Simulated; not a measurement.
**Al2O3 (Cmc2_1): projected density of states from a Python script**

A script is to give a projected density of states; the system is Al2O3 (Cmc2_1).

All numbers are computed with the Python package of the program. Level of theory: DFT PBEsol, plane waves, PAW.

### Step 1. Starting point

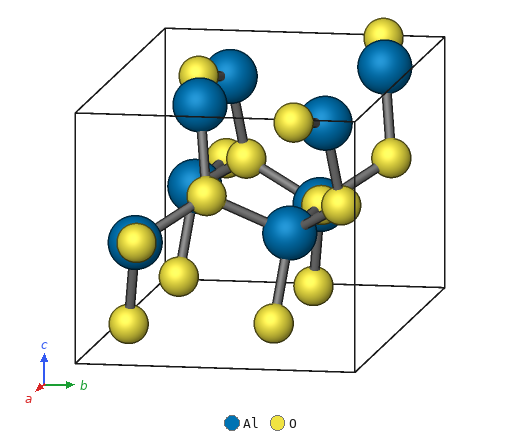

The structure that the script starts from, seen slightly off an axis (aluminium blue, oxygen yellow). The cell is the conventional one. Atoms on cell faces are repeated.

The script holds or builds the structure itself.

### Step 2. Script

pdos.py

```python
"""Which atoms and shells make the states of Al2O3."""

import warnings

import dft as az
import numpy as np

XC = "pbesol"
OCCUPATIONS = "fixed"
N_EMPTY = 26

warnings.simplefilter("ignore", az.DeckWarning)

lattice = az.Lattice.of(
    (4.83555843, -2.75216853, 0.0),
    (4.83555843, 2.75216853, 0.0),
    (0.0, 0.0, 4.92453293),
)
sites = [
    ("Al", (0.99232898, 0.67136322, 0.93177223)),
    ("Al", (0.32863678, 0.00767102, 0.93177223)),
    ("Al", (0.67136322, 0.99232898, 0.43177223)),
    ("Al", (0.00767102, 0.32863678, 0.43177223)),
    ("O", (0.78089821, 0.21910179, 0.4891512)),
    ("O", (0.89893713, 0.65883601, 0.58752217)),
    ("O", (0.34116399, 0.10106287, 0.58752217)),
    ("O", (0.65883601, 0.89893713, 0.08752217)),
    ("O", (0.10106287, 0.34116399, 0.08752217)),
    ("O", (0.21910179, 0.78089821, 0.9891512)),
]
cell = az.Crystal(lattice=lattice)
for symbol, position in sites:
    cell = cell.atom(symbol, position)

model = (
    cell.calculation()
    .functional(XC)
    .kpoints(4)
    .occupations(OCCUPATIONS)
    .scf(extra_bands=N_EMPTY)
    .density_of_states(projected=True, energy_step=0.1)
)
planned = model.session().plan(threads=1)
facts = planned.describe()
print("plan:", facts["n_bands"], "bands,", len(facts["kpoints_frac"]), "k-points, plane waves", facts["n_pw_range"], "grid", facts["fft_dense"])
result = planned.execute()
r = result.report

dos = result.density_of_states()
energy = np.asarray(dos.energies_ev) - dos.fermi_ev
curves = {}
for site in result.projected_density_of_states().sites:
    for shell in site.shells:
        weight = sum(np.sum(curve.g_bin_mean_per_ev, axis=0) for curve in shell.curves)
        name = f"{site.species} {shell.label}"
        curves[name] = curves.get(name, 0) + weight

print("E-EF   " + " ".join(f"{name:>8s}" for name in curves))
for e in np.arange(-8, 4 + 0.1, 1.0):
    print(f"{e:5.1f}  " + " ".join(f"{np.interp(e, energy, g):8.3f}" for g in curves.values()))
```

### Step 3. The calls as engine input

The package turns the script's settings into the engine's input:

```yaml
crystal:
  lattice:
    - [4.83555843, -2.75216853, 0.0]
    - [4.83555843, 2.75216853, 0.0]
    - [0.0, 0.0, 4.92453293]
  atoms:
    - { symbol: Al, position: [0.99232898, 0.67136322, 0.93177223] }
    - { symbol: Al, position: [0.32863678, 0.00767102, 0.93177223] }
    - { symbol: Al, position: [0.67136322, 0.99232898, 0.43177223] }
    - { symbol: Al, position: [0.00767102, 0.32863678, 0.43177223] }
    - { symbol: O, position: [0.78089821, 0.21910179, 0.4891512] }
    - { symbol: O, position: [0.89893713, 0.65883601, 0.58752217] }
    - { symbol: O, position: [0.34116399, 0.10106287, 0.58752217] }
    - { symbol: O, position: [0.65883601, 0.89893713, 0.08752217] }
    - { symbol: O, position: [0.10106287, 0.34116399, 0.08752217] }
    - { symbol: O, position: [0.21910179, 0.78089821, 0.9891512] }
kpoints:
  mp_grid:
    grid: [4, 4, 4]
hamiltonian:
  xc: pbesol
scf:
  n_extra_bands: 26
  occupations:
    method: fixed
output:
  dos:
    de: 0.1
    projected: true
```

### Step 4. Launch

On the command line:

```sh
python pdos.py
```

Standard output:

```text
plan: 50 bands, 21 k-points, plane waves [2553, 2577] grid [40, 40, 36]
E-EF      Al 3S    Al 3P     O 2S     O 2P
 -8.0     0.000    0.000    0.000    0.000
 -7.0     0.000    0.000    0.000    0.000
 -6.0     0.856    0.433    0.060    4.300
 -5.0     0.301    0.240    0.101    2.407
 -4.0     0.187    0.765    0.069    4.836
 -3.0     0.083    0.540    0.030    5.382
 -2.0     0.023    0.320    0.074    5.896
 -1.0     0.000    0.001    0.000    0.005
  0.0     0.004    0.077    0.016    2.360
  1.0     0.000    0.000    0.000    0.000
  2.0     0.000    0.000    0.000    0.000
  3.0     0.000    0.000    0.000    0.000
  4.0     0.000    0.000    0.000    0.000
```

Wall time 14 s (1 thread of Arm Neoverse V1, shared host); peak memory 0.43 GiB.

### Step 5. The run's own record

The report of the run holds:

| item | value |
| --- | --- |
| SCF cycles in all | 7 |
| k-points solved | 21 |
| plane waves | 2557 |
| bands | 50 |
| valence electrons | 48 |
| free energy (eV) | -5477.50161 |
| Fermi level (eV) | 2.606 |
| lowest empty less highest filled level on the mesh, by band count (eV) | 4.239 |

### Step 6. The density of states that the run wrote

From dos.tsv among the run's results, states per cell in windows of 2 eV from the Fermi level (on a coarse mesh the curve is spiky, and it ends where the bands solved end):

| from | to | states |
| --- | --- | --- |
| -10 | -8 | 0.00 |
| -8 | -6 | 1.11 |
| -6 | -4 | 8.66 |
| -4 | -2 | 13.22 |
| -2 | 0 | 13.01 |
| 0 | 2 | 0.00 |
| 2 | 4 | 0.00 |
| 4 | 6 | 0.59 |
| 6 | 8 | 3.22 |

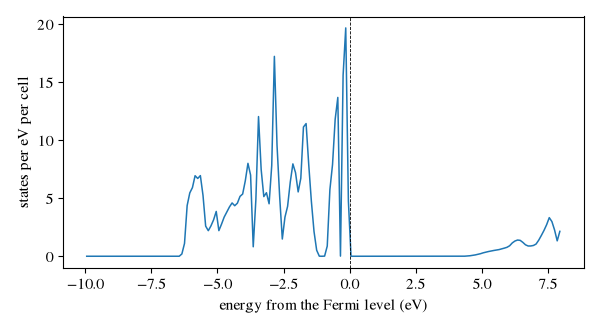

Density of states.

### Step 7. What came out

| quantity | value |
| --- | --- |
| free energy | -5477.5016 eV (-547.7502 eV/atom) |
| gap on the mesh | 4.24 eV |

What this shows: On the mesh the gap is 4.24 eV; the true edges may lie between its points. Gaps at this rung are as a rule too small against experiment. Reading the output:
- Under fixed occupations the level called the Fermi level is the highest filled one on the SCF mesh; off the mesh a filled band can lie a little above it.
- The crystal has a gap of about 4.24 eV on the mesh; bins of finite width blur the band edges.
- The structure comes from a database of computed cells and needn't be a stable or known phase.
- Curves are summed over the cell's atoms. Only shells that the potentials hold have channels, so projections don't add up to the total, least of all where a shell is missing (p of most metals); heights and places of peaks move with the mesh.
- The density of states is complete only as far up as bands were computed.
